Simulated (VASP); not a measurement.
# SiC: electron bands, by element

Moissanite (SiC) in the hexagonal space group P6₃mc, with a = 3.076 Å and c = 5.048 Å. Calculated in VASP with the LDA functional (a plane-wave cutoff of 460 eV and 8 × 8 × 4 k-points). The size of the dots shows how much of each state lies on each element, as shares of the weight projected on atoms.

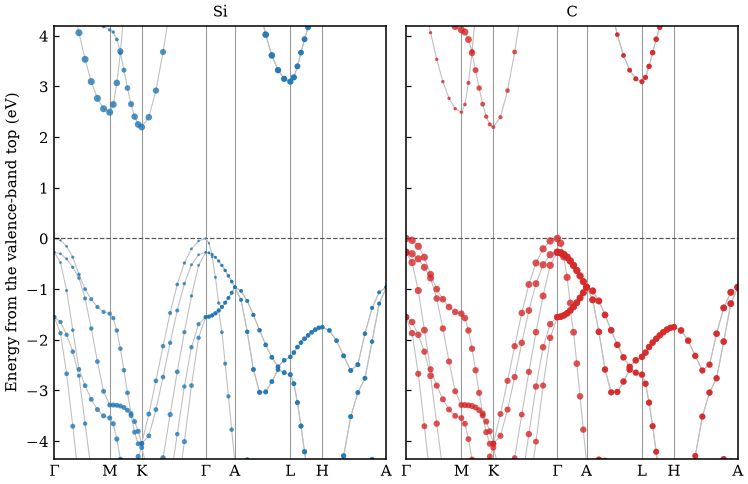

At the valence-band top, at Γ, 92 % of the weight lies on C and 8 % on Si. At the conduction-band bottom, at K, 75 % of the weight lies on Si and 25 % on C. On the lines shown, the highest filled state is at Γ, the lowest empty one at K. The gap between them is 2.20 eV and indirect; the smallest vertical gap is 3.98 eV, at M. Gaps from LDA tend to fall short of measured ones, often by a third or more.

The run (VASP, SCF and bands, LDA, SiC, 4 atoms, k-mesh 8×8×4, cutoff 460 eV) took 29 s on 8 MPI ranks of AMD EPYC 7R43 (Zen 3), shared host.
